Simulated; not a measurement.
# How λ of Ta changes with the meshes

Ta, cubic, space group Im3̄m (No. 229); a = 3.316 Å. Computed with PBE. λ is the coupling constant of electrons and phonons, and the mesh of the coupling is the one on which the scattering of electrons was summed.

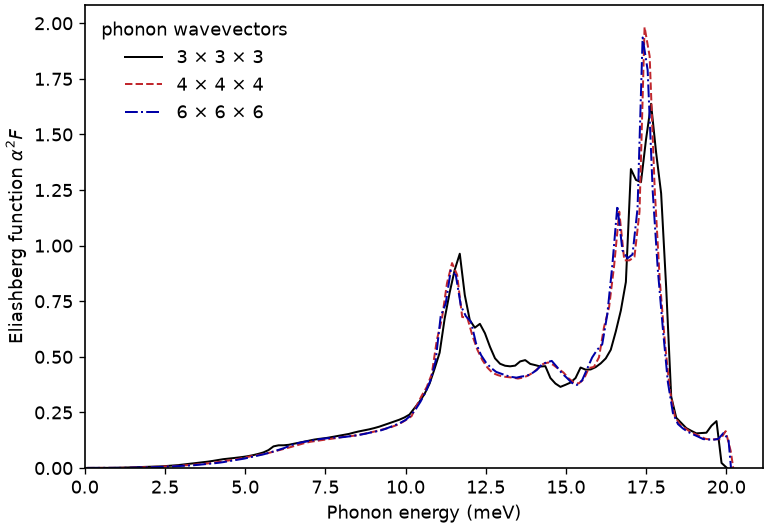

| phonon wavevectors | k-points | mesh of the coupling | λ | resistivity at 300 K (μΩ cm) |
| --- | --- | --- | --- | --- |
| 3 × 3 × 3 | 9 × 9 × 9 | 16 × 16 × 16 | 0.976 | 14.1 |
| 4 × 4 × 4 | 12 × 12 × 12 | 20 × 20 × 20 | 0.940 | 13.7 |
| 6 × 6 × 6 | 18 × 18 × 18 | 24 × 24 × 24 | 0.937 | 13.6 |

From the coarsest to the finest set of meshes λ goes from 0.976 to 0.937; the last step changes it by 0.3 %. The meshes of electrons and phonons grow together, so the change belongs to both. Halving the mesh of the coupling within the last run changes λ by 5 %, so it is settled no better than that. How far the last value still is from that of endlessly fine meshes can't be read off these runs.

Spin–orbit coupling is left out; with Ta in the crystal it can change these values noticeably.

Measured cost of the runs behind these results (DFPT phonons and electron-phonon coupling, PBE, Ta, 1 atom, cutoff 420 eV), all on 4 threads of Arm Neoverse V2, shared host:

| k-mesh | q-mesh | dense mesh | wall time |
| --- | --- | --- | --- |
| 9×9×9 | 3×3×3 | 16×16×16 | 52 s |
| 12×12×12 | 4×4×4 | 20×20×20 | 2.2 min |
| 18×18×18 | 6×6×6 | 24×24×24 | 11 min |
